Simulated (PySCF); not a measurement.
# sulfur difluoride (SF2): electronic excitations at several levels of theory, part 1 of 2

How much do the electronic excitations of sulfur difluoride (SF2) (`FSF`) depend on the level of theory, and what does each level cost?

The runs use PySCF 2.14.0, with density-fitted response routines of our own; the level of theory stands in each step. All values are computed, except where a source is named. Atoms count from 0, in the outputs and in this text.

**Experimental background.**

NIST CCCBDB Release 22 (SRD 101), experimental dipoles reports, for the gas: dipole moment 1.05 D.

The runs below are set against these values where they give the same quantity.

### Step 1. The molecule as given

3 atoms, charge 0, multiplicity 1; geometry from: MMFF94s.

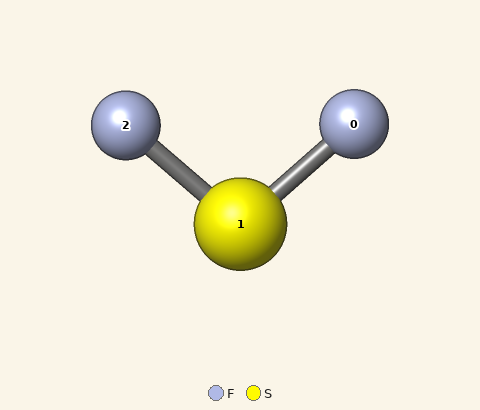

The starting geometry (fluorine light blue, sulfur yellow), atoms numbered.

### Step 2. Relaxing the molecule at PBE0-D3(BJ)/def2-SVP

What the job is given:

```
{"job": {"xc": "PBE0", "basis": "def2-SVP", "d3": "d3bj", "grid": 1, "kind": "geom"}, "charge": 0, "multiplicity": 1}
F     -1.200519    -0.355059    -0.000000
S     -0.003523     0.697980    -0.000000
F      1.204042    -0.342921     0.000000
```

Command:

```console
OMP_NUM_THREADS=1 python probes_run.py task.json out
```

The driver reads the jobs from task.json and runs them one after another.

Output:

```text
step   0  E = -597.19343231  max force = 0.012825
step   1  E = -597.19393048  max force = 0.001326
step   2  E = -597.19395943  max force = 0.000170
step   3  E = -597.19395924  max force = 0.000027
optimisation converged
```

Run time: 2.5 s. Hardware: 1 thread, shared host.

Step by step:

```csv
step,energy from step 0 (eV),largest force component (eV/Å)
0,0.0000,0.6595
1,-0.0136,0.0682
2,-0.0143,0.0087
3,-0.0143,0.0014
```

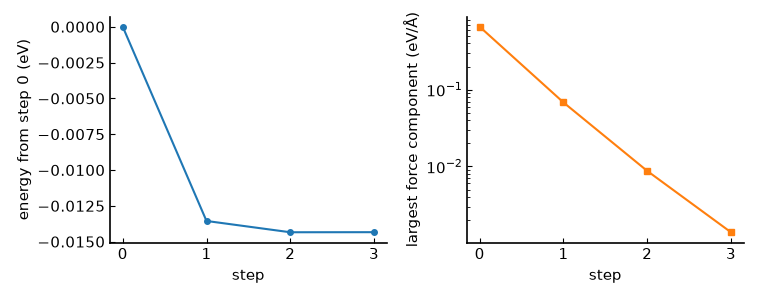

Energy and largest force along the relaxation.

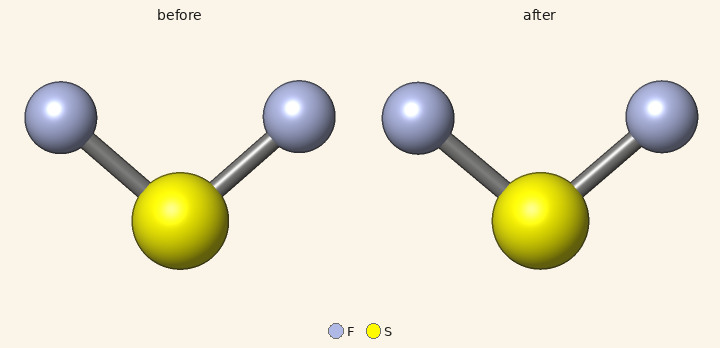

Before and after, at one scale.

Close pairs (by a distance rule), those that changed most:

```csv
bond,before (Å),after (Å),change (Å)
S1–F2,1.594,1.612,+0.018
F0–S1,1.594,1.612,+0.018
```

The final coordinates are the input of the step that follows.

```csv
at the end point,value
point group (found at 0.08 Å tolerance),C2v
"rotational constants (GHz, main isotopes)","26.760, 8.801, 6.623"
dipole moment (D),1.41
```

### Step 3. TDDFT and polarisability: HF/def2-SVPD

What the job is given:

```
{"job": {"kind": "uv", "xc": "HF", "basis": "def2-SVPD", "ip": true}, "charge": 0, "multiplicity": 1}
F     -1.226977    -0.355992    -0.000000
S     -0.004711     0.695242    -0.000000
F      1.231688    -0.339341     0.000000
```

With the program's defaults for keys left out, this is: TDDFT HF/def2-SVPD, vertical, gas phase, core orbitals frozen in the response.

Output:

```text
final grid: 34960 points
cycle   1  E = -595.9943634608  dE =  1.936e-01  |g| = 5.361e-01  |ddm| = 1.927e+00
cycle   2  E = -596.0432114692  dE = -4.885e-02  |g| = 2.865e-01  |ddm| = 6.287e-01
cycle   3  E = -596.0574121738  dE = -1.420e-02  |g| = 5.704e-02  |ddm| = 2.184e-01
cycle   4  E = -596.0581164043  dE = -7.042e-04  |g| = 1.204e-02  |ddm| = 5.176e-02
cycle   5  E = -596.0581965358  dE = -8.013e-05  |g| = 2.580e-03  |ddm| = 2.121e-02
cycle   6  E = -596.0582019629  dE = -5.427e-06  |g| = 7.486e-04  |ddm| = 6.005e-03
cycle   7  E = -596.0582024216  dE = -4.586e-07  |g| = 1.570e-04  |ddm| = 1.743e-03
cycle   8  E = -596.0582024420  dE = -2.040e-08  |g| = 3.024e-05  |ddm| = 3.866e-04
cycle   9  E = -596.0582024426  dE = -6.443e-10  |g| = 6.364e-06  |ddm| = 7.083e-05
converged SCF energy = -596.0582024426

Static polarisability (au): isotropic 21.760, principal 19.435 21.573 24.271

Singlet excitations
state   eV       nm        f      main configurations
  1   3.8908    318.7   0.00000   H->L 0.69, H->L+4 0.28
  2   5.3948    229.8   0.00823   H->L+1 0.56, H->L+5 0.38
  3   8.1419    152.3   0.11044   H->L+2 0.88
  4   9.3908    132.0   0.04899   H->L+3 0.97
  5   9.6615    128.3   0.00000   H->L+4 0.62, H->L 0.31
  6   9.7605    127.0   0.00103   H->L+5 0.47, H->L+1 0.37
  7  10.3374    119.9   0.11105   H-1->L 0.57, H-1->L+4 0.19
  8  10.9827    112.9   0.11421   H-1->L+1 0.44, H-1->L+5 0.27
  9  11.6423    106.5   0.03799   H-2->L 0.50, H-2->L+4 0.17, H-1->L+1 0.12
 10  11.8617    104.5   0.06616   H-2->L+1 0.22, H-2->L+5 0.19, H->L+9 0.16

Triplet excitations (Tamm-Dancoff, eV): 2.7593 3.6520 7.7254 8.5985
Vertical ionisation energy (delta-SCF) = 9.9941 eV
```

Run time: 0.9 s. Hardware: 1 thread, shared host.

Frontier orbitals and where they lie:

```csv
orbital,eV,atoms
HOMO−3,-19.33,"F2 48 %, F0 48 %"
HOMO−2,-18.44,"F2 49 %, F0 49 %"
HOMO−1,-16.61,"S1 47 %, F2 27 %, F0 27 %"
HOMO,-11.15,"S1 74 %, F0 13 %, F2 13 %"
LUMO,1.46,"S1 81 %, F2 10 %, F0 10 %"
LUMO+1,1.92,"S1 86 %, F0 7 %, F2 7 %"
LUMO+2,2.45,"S1 87 %, F0 7 %, F2 7 %"
```

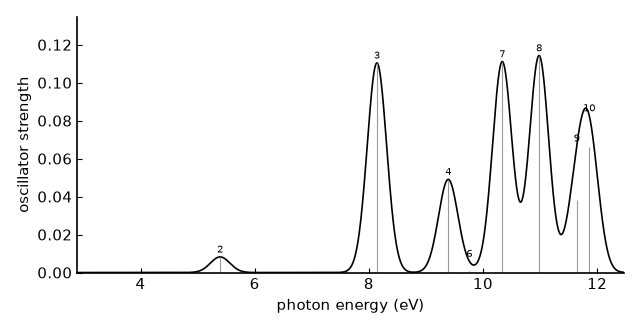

Absorption spectrum from the 10 singlet states computed; above the last one it falls off for lack of states. Lines are broadened to a width of 0.40 eV (Gaussian).

Further results of this job:

```csv
property,computed,measured
dipole moment (D),1.53,1.05
polarisability (Å³),3.22,–
HOMO–LUMO gap (eV),12.60,–
−ε(HOMO) (eV),11.15,–
```

Measured: gas; NIST CCCBDB Release 22 (SRD 101), experimental dipoles.

### Step 4. Excited states and response: LDA/def2-SVPD

What the job is given:

```
{"job": {"kind": "uv", "xc": "LDA", "basis": "def2-SVPD", "ip": true}, "charge": 0, "multiplicity": 1}
F     -1.226977    -0.355992    -0.000000
S     -0.004711     0.695242    -0.000000
F      1.231688    -0.339341     0.000000
```

Level: TDDFT LDA/def2-SVPD, vertical, gas phase, core orbitals frozen in the response.

Output:

```text
coarse grid: 3800 points
cycle   1  E = -594.8546065868  dE =  3.650e-01  |g| = 4.938e-01  |ddm| = 1.928e+00
cycle   2  E = -594.6266936996  dE =  2.279e-01  |g| = 1.240e+00  |ddm| = 1.066e+00
cycle   3  E = -594.8991446698  dE = -2.725e-01  |g| = 7.054e-02  |ddm| = 7.667e-01
cycle   4  E = -594.9001355124  dE = -9.908e-04  |g| = 2.380e-02  |ddm| = 9.578e-02
cycle   5  E = -594.9002710002  dE = -1.355e-04  |g| = 2.603e-03  |ddm| = 2.569e-02
cycle   6  E = -594.9002725426  dE = -1.542e-06  |g| = 4.398e-04  |ddm| = 3.038e-03
final grid: 34960 points
cycle   7  E = -594.9398947716  dE = -2.516e-06  |g| = 2.864e-03  |ddm| = 6.324e-03
cycle   8  E = -594.9398877168  dE =  7.055e-06  |g| = 6.951e-03  |ddm| = 6.028e-03
cycle   9  E = -594.9398962737  dE = -8.557e-06  |g| = 2.779e-04  |ddm| = 4.199e-03
cycle  10  E = -594.9398962729  dE =  7.790e-10  |g| = 2.772e-04  |ddm| = 3.364e-04
cycle  11  E = -594.9398962865  dE = -1.356e-08  |g| = 3.458e-05  |ddm| = 1.858e-04
cycle  12  E = -594.9398962867  dE = -2.492e-10  |g| = 5.639e-06  |ddm| = 3.386e-05
converged SCF energy = -594.9398962867

Static polarisability (au): isotropic 24.763, principal 22.717 24.293 27.278

Singlet excitations
state   eV       nm        f      main configurations
  1   3.1916    388.5   0.00000   H->L 1.00
  2   4.2593    291.1   0.00201   H->L+1 0.99
  3   6.4308    192.8   0.07168   H->L+2 1.00
  4   7.6194    162.7   0.02733   H->L+3 0.99
  5   7.6462    162.2   0.00000   H->L+4 1.00
  6   7.6861    161.3   0.01237   H->L+5 0.99
  7   8.0508    154.0   0.00345   H-2->L 0.97
  8   8.0901    153.3   0.00261   H-3->L 0.99
  9   8.4739    146.3   0.02662   H-1->L 0.74, H-2->L+1 0.21
 10   8.8950    139.4   0.00000   H-3->L+1 0.93

Triplet excitations (Tamm-Dancoff, eV): 2.4746 3.1954 6.3112 7.0773
Vertical ionisation energy (delta-SCF) = 10.3803 eV
Vertical electron affinity (delta-SCF) = -0.0595 eV
```

It took 4.3 s on 1 thread, shared host.

This run: HOMO -6.14 eV, LUMO -3.34 eV; lowest singlet 3.19 eV.

### Step 5. TDDFT and polarisability: PBE/def2-SVPD

What the job is given:

```
{"job": {"kind": "uv", "xc": "PBE", "basis": "def2-SVPD", "ip": true}, "charge": 0, "multiplicity": 1}
F     -1.226977    -0.355992    -0.000000
S     -0.004711     0.695242    -0.000000
F      1.231688    -0.339341     0.000000
```

Method: TDDFT PBE/def2-SVPD, vertical, gas phase, core orbitals frozen in the response.

Output:

```text
coarse grid: 3800 points
cycle   1  E = -597.0737328299  dE =  3.719e-01  |g| = 5.376e-01  |ddm| = 1.921e+00
cycle   2  E = -596.8046721068  dE =  2.691e-01  |g| = 1.341e+00  |ddm| = 1.144e+00
cycle   3  E = -597.1256832979  dE = -3.210e-01  |g| = 6.771e-02  |ddm| = 8.345e-01
cycle   4  E = -597.1266539127  dE = -9.706e-04  |g| = 2.513e-02  |ddm| = 9.854e-02
cycle   5  E = -597.1268085963  dE = -1.547e-04  |g| = 2.957e-03  |ddm| = 2.653e-02
cycle   6  E = -597.1268107522  dE = -2.156e-06  |g| = 4.533e-04  |ddm| = 3.602e-03
final grid: 34960 points
cycle   7  E = -597.2061641214  dE = -9.886e-06  |g| = 3.824e-03  |ddm| = 2.113e-02
cycle   8  E = -597.2061592539  dE =  4.867e-06  |g| = 6.618e-03  |ddm| = 7.697e-03
cycle   9  E = -597.2061663968  dE = -7.143e-06  |g| = 1.456e-03  |ddm| = 4.610e-03
cycle  10  E = -597.2061668413  dE = -4.445e-07  |g| = 1.663e-04  |ddm| = 1.389e-03
cycle  11  E = -597.2061668436  dE = -2.300e-09  |g| = 1.275e-04  |ddm| = 1.784e-04
cycle  12  E = -597.2061668466  dE = -3.029e-09  |g| = 1.161e-05  |ddm| = 8.463e-05
cycle  13  E = -597.2061668466  dE = -3.797e-11  |g| = 1.331e-06  |ddm| = 1.523e-05
converged SCF energy = -597.2061668466

Static polarisability (au): isotropic 24.832, principal 22.778 24.371 27.346

Singlet excitations
state   eV       nm        f      main configurations
  1   3.2592    380.4   0.00000   H->L 1.00
  2   4.3083    287.8   0.00200   H->L+1 0.99
  3   6.2990    196.8   0.06446   H->L+2 1.00
  4   7.4432    166.6   0.00000   H->L+4 1.00
  5   7.4478    166.5   0.02616   H->L+3 0.99
  6   7.5156    165.0   0.01475   H->L+5 0.99
  7   8.0247    154.5   0.00336   H-2->L 0.97
  8   8.0908    153.2   0.00299   H-3->L 0.99
  9   8.4247    147.2   0.02490   H-1->L 0.73, H-2->L+1 0.22
 10   8.8785    139.6   0.00000   H-3->L+1 0.95

Triplet excitations (Tamm-Dancoff, eV): 2.4224 3.1286 6.1104 6.9296
Vertical ionisation energy (delta-SCF) = 10.1593 eV
Vertical electron affinity (delta-SCF) = -0.1698 eV
```

It took 6.3 s on 1 thread, shared host.

In short: HOMO -6.02 eV, LUMO -3.10 eV; lowest singlet 3.26 eV.

### Step 6. TDDFT and polarisability: B3LYP/def2-SVPD

What the job is given:

```
{"job": {"kind": "uv", "xc": "B3LYP", "basis": "def2-SVPD", "ip": true}, "charge": 0, "multiplicity": 1}
F     -1.226977    -0.355992    -0.000000
S     -0.004711     0.695242    -0.000000
F      1.231688    -0.339341     0.000000
```

Level: TDDFT B3LYP/def2-SVPD, vertical, gas phase, core orbitals frozen in the response.

Output:

```text
coarse grid: 3800 points
cycle   1  E = -597.4529823209  dE =  3.427e-01  |g| = 5.633e-01  |ddm| = 1.892e+00
cycle   2  E = -597.3174876862  dE =  1.355e-01  |g| = 1.053e+00  |ddm| = 1.003e+00
cycle   3  E = -597.5103792116  dE = -1.929e-01  |g| = 6.399e-02  |ddm| = 6.506e-01
cycle   4  E = -597.5111598991  dE = -7.807e-04  |g| = 1.291e-02  |ddm| = 6.875e-02
cycle   5  E = -597.5111965221  dE = -3.662e-05  |g| = 1.249e-03  |ddm| = 1.351e-02
cycle   6  E = -597.5111968982  dE = -3.761e-07  |g| = 1.226e-04  |ddm| = 1.956e-03
final grid: 34960 points
cycle   7  E = -597.5686770920  dE = -2.124e-06  |g| = 3.512e-03  |ddm| = 7.530e-03
cycle   8  E = -597.5686726445  dE =  4.448e-06  |g| = 6.214e-03  |ddm| = 5.308e-03
cycle   9  E = -597.5686791073  dE = -6.463e-06  |g| = 1.944e-04  |ddm| = 3.594e-03
cycle  10  E = -597.5686791152  dE = -7.952e-09  |g| = 3.285e-05  |ddm| = 2.380e-04
cycle  11  E = -597.5686791155  dE = -2.543e-10  |g| = 1.307e-05  |ddm| = 4.381e-05
converged SCF energy = -597.5686791155

Static polarisability (au): isotropic 23.870, principal 21.621 23.543 26.446

Singlet excitations
state   eV       nm        f      main configurations
  1   3.4258    361.9   0.00000   H->L 1.00
  2   4.5443    272.8   0.00286   H->L+1 0.99
  3   6.7676    183.2   0.07296   H->L+2 1.00
  4   7.9685    155.6   0.02930   H->L+3 0.99
  5   8.0114    154.8   0.00000   H->L+4 0.99
  6   8.0656    153.7   0.01129   H->L+5 0.98
  7   8.7701    141.4   0.00367   H-2->L 0.98
  8   8.8291    140.4   0.03100   H-1->L 0.71, H-2->L+1 0.24
  9   9.0604    136.8   0.00542   H-3->L 0.99
 10   9.3261    132.9   0.05500   H-1->L+1 0.92

Triplet excitations (Tamm-Dancoff, eV): 2.5879 3.3104 6.6045 7.2147
Vertical ionisation energy (delta-SCF) = 10.5073 eV
Vertical electron affinity (delta-SCF) = -0.1653 eV
```

Wall time 5.3 s (1 thread, shared host).

In short: HOMO -7.31 eV, LUMO -2.31 eV; lowest singlet 3.43 eV.

### Step 7. Excited states and response: PBE0/def2-SVPD

What the job is given:

```
{"job": {"kind": "uv", "xc": "PBE0", "basis": "def2-SVPD", "ip": true}, "charge": 0, "multiplicity": 1}
F     -1.226977    -0.355992    -0.000000
S     -0.004711     0.695242    -0.000000
F      1.231688    -0.339341     0.000000
```

Level: TDDFT PBE0/def2-SVPD, vertical, gas phase, core orbitals frozen in the response.

Output:

```text
coarse grid: 3800 points
cycle   1  E = -597.1107811560  dE =  3.305e-01  |g| = 5.270e-01  |ddm| = 1.918e+00
cycle   2  E = -597.0240689511  dE =  8.671e-02  |g| = 8.858e-01  |ddm| = 9.066e-01
cycle   3  E = -597.1619479139  dE = -1.379e-01  |g| = 6.410e-02  |ddm| = 5.662e-01
cycle   4  E = -597.1627039278  dE = -7.560e-04  |g| = 9.653e-03  |ddm| = 6.199e-02
cycle   5  E = -597.1627249219  dE = -2.099e-05  |g| = 8.248e-04  |ddm| = 9.802e-03
cycle   6  E = -597.1627250910  dE = -1.691e-07  |g| = 1.061e-04  |ddm| = 1.280e-03
final grid: 34960 points
cycle   7  E = -597.2227937441  dE = -7.231e-06  |g| = 1.667e-03  |ddm| = 1.519e-02
cycle   8  E = -597.2227941079  dE = -3.638e-07  |g| = 1.083e-03  |ddm| = 2.758e-03
cycle   9  E = -597.2227943474  dE = -2.395e-07  |g| = 1.634e-04  |ddm| = 1.230e-03
cycle  10  E = -597.2227943505  dE = -3.088e-09  |g| = 1.058e-04  |ddm| = 1.696e-04
cycle  11  E = -597.2227943526  dE = -2.069e-09  |g| = 1.219e-05  |ddm| = 7.464e-05
cycle  12  E = -597.2227943526  dE = -1.933e-11  |g| = 8.193e-06  |ddm| = 1.663e-05
converged SCF energy = -597.2227943526

Static polarisability (au): isotropic 23.597, principal 21.397 23.252 26.141

Singlet excitations
state   eV       nm        f      main configurations
  1   3.4499    359.4   0.00000   H->L 0.99
  2   4.6320    267.7   0.00335   H->L+1 0.99
  3   7.0065    177.0   0.07827   H->L+2 1.00
  4   8.1845    151.5   0.02987   H->L+3 0.99
  5   8.2606    150.1   0.00000   H->L+4 0.99
  6   8.3019    149.3   0.00916   H->L+5 0.98
  7   8.9519    138.5   0.00518   H-2->L 0.97
  8   8.9544    138.5   0.03402   H-1->L 0.71, H-2->L+1 0.24
  9   9.2957    133.4   0.00637   H-3->L 0.98
 10   9.4798    130.8   0.05719   H-1->L+1 0.93

Triplet excitations (Tamm-Dancoff, eV): 2.5337 3.2995 6.7843 7.1712
Vertical ionisation energy (delta-SCF) = 10.4572 eV
Vertical electron affinity (delta-SCF) = -0.1998 eV
```

It took 5.2 s on 1 thread, shared host.

This run: HOMO -7.54 eV, LUMO -2.04 eV; lowest singlet 3.45 eV.

### Step 8. Ultraviolet spectrum: BHandHLYP/def2-SVPD

What the job is given:

```
{"job": {"kind": "uv", "xc": "BHandHLYP", "basis": "def2-SVPD", "ip": true}, "charge": 0, "multiplicity": 1}
F     -1.226977    -0.355992    -0.000000
S     -0.004711     0.695242    -0.000000
F      1.231688    -0.339341     0.000000
```

Method: TDDFT BHandHLYP/def2-SVPD, vertical, gas phase, core orbitals frozen in the response.

Output:

```text
coarse grid: 3800 points
cycle   1  E = -597.3734018261  dE =  2.897e-01  |g| = 5.449e-01  |ddm| = 1.891e+00
cycle   2  E = -597.3581371844  dE =  1.526e-02  |g| = 6.480e-01  |ddm| = 8.007e-01
cycle   3  E = -597.4301313036  dE = -7.199e-02  |g| = 6.209e-02  |ddm| = 4.218e-01
cycle   4  E = -597.4307927810  dE = -6.615e-04  |g| = 7.911e-03  |ddm| = 5.377e-02
cycle   5  E = -597.4308144865  dE = -2.171e-05  |g| = 9.686e-04  |ddm| = 9.960e-03
cycle   6  E = -597.4308150746  dE = -5.881e-07  |g| = 2.507e-04  |ddm| = 2.208e-03
final grid: 34960 points
cycle   7  E = -597.4676685381  dE = -1.222e-06  |g| = 2.051e-03  |ddm| = 4.738e-03
cycle   8  E = -597.4676681925  dE =  3.456e-07  |g| = 2.522e-03  |ddm| = 2.514e-03
cycle   9  E = -597.4676692285  dE = -1.036e-06  |g| = 7.003e-05  |ddm| = 1.432e-03
cycle  10  E = -597.4676692301  dE = -1.667e-09  |g| = 2.247e-05  |ddm| = 1.163e-04
cycle  11  E = -597.4676692304  dE = -2.135e-10  |g| = 4.217e-06  |ddm| = 3.424e-05
converged SCF energy = -597.4676692304

Static polarisability (au): isotropic 22.750, principal 20.392 22.511 25.345

Singlet excitations
state   eV       nm        f      main configurations
  1   3.6113    343.3   0.00000   H->L 0.96
  2   4.8762    254.3   0.00466   H->L+1 0.93
  3   7.4157    167.2   0.08557   H->L+2 0.99
  4   8.6713    143.0   0.03541   H->L+3 0.99
  5   8.7965    140.9   0.00000   H->L+4 0.94
  6   8.8375    140.3   0.00669   H->L+5 0.90
  7   9.4308    131.5   0.05036   H-1->L 0.70, H-2->L+1 0.21
  8   9.7989    126.5   0.02584   H-2->L 0.69, H-1->L+1 0.17
  9  10.0949    122.8   0.05668   H-1->L+1 0.70, H-2->L 0.22
 10  10.4218    119.0   0.00717   H-3->L 0.88

Triplet excitations (Tamm-Dancoff, eV): 2.6922 3.4840 7.2070 7.4492
Vertical ionisation energy (delta-SCF) = 10.6405 eV
```

It took 3.7 s on 1 thread, shared host.

In short: HOMO -8.97 eV, LUMO -0.95 eV; lowest singlet 3.61 eV.

### Step 9. Ultraviolet spectrum: CAM-B3LYP/def2-SVPD

What the job is given:

```
{"job": {"kind": "uv", "xc": "CAM-B3LYP", "basis": "def2-SVPD", "ip": true}, "charge": 0, "multiplicity": 1}
F     -1.226977    -0.355992    -0.000000
S     -0.004711     0.695242    -0.000000
F      1.231688    -0.339341     0.000000
```

Method: TDDFT CAM-B3LYP/def2-SVPD, vertical, gas phase, core orbitals frozen in the response.

Output:

```text
coarse grid: 3800 points
cycle   1  E = -597.4038908500  dE =  2.892e-01  |g| = 5.549e-01  |ddm| = 1.878e+00
cycle   2  E = -597.3725551429  dE =  3.134e-02  |g| = 7.341e-01  |ddm| = 8.293e-01
cycle   3  E = -597.4618464745  dE = -8.929e-02  |g| = 7.283e-02  |ddm| = 4.534e-01
cycle   4  E = -597.4627244459  dE = -8.780e-04  |g| = 6.430e-03  |ddm| = 5.566e-02
cycle   5  E = -597.4627397378  dE = -1.529e-05  |g| = 1.079e-03  |ddm| = 9.105e-03
cycle   6  E = -597.4627402219  dE = -4.841e-07  |g| = 2.052e-04  |ddm| = 2.057e-03
final grid: 34960 points
cycle   7  E = -597.5204789252  dE = -2.236e-06  |g| = 2.676e-03  |ddm| = 5.805e-03
cycle   8  E = -597.5204779573  dE =  9.680e-07  |g| = 3.654e-03  |ddm| = 3.277e-03
cycle   9  E = -597.5204800744  dE = -2.117e-06  |g| = 1.159e-04  |ddm| = 1.980e-03
cycle  10  E = -597.5204800785  dE = -4.076e-09  |g| = 3.279e-05  |ddm| = 1.771e-04
cycle  11  E = -597.5204800790  dE = -5.575e-10  |g| = 6.210e-06  |ddm| = 6.144e-05
converged SCF energy = -597.5204800790

Static polarisability (au): isotropic 23.556, principal 21.176 23.278 26.212

Singlet excitations
state   eV       nm        f      main configurations
  1   3.4303    361.4   0.00000   H->L 0.98
  2   4.6151    268.6   0.00347   H->L+1 0.96
  3   7.0325    176.3   0.07638   H->L+2 0.99
  4   8.2897    149.6   0.03182   H->L+3 0.99
  5   8.3751    148.0   0.00000   H->L+4 0.96
  6   8.4111    147.4   0.00821   H->L+5 0.93
  7   9.0573    136.9   0.03847   H-1->L 0.71, H-2->L+1 0.22
  8   9.1799    135.1   0.00504   H-2->L 0.95
  9   9.5454    129.9   0.06281   H-1->L+1 0.90
 10   9.5534    129.8   0.00855   H-3->L 0.96

Triplet excitations (Tamm-Dancoff, eV): 2.5717 3.3347 6.8520 7.3072
Vertical ionisation energy (delta-SCF) = 10.6020 eV
Vertical electron affinity (delta-SCF) = -0.1971 eV
```

It took 6 s on 1 thread, shared host.

This run: HOMO -9.01 eV, LUMO -0.90 eV; lowest singlet 3.43 eV.

(Continued in part 2 of 2.)
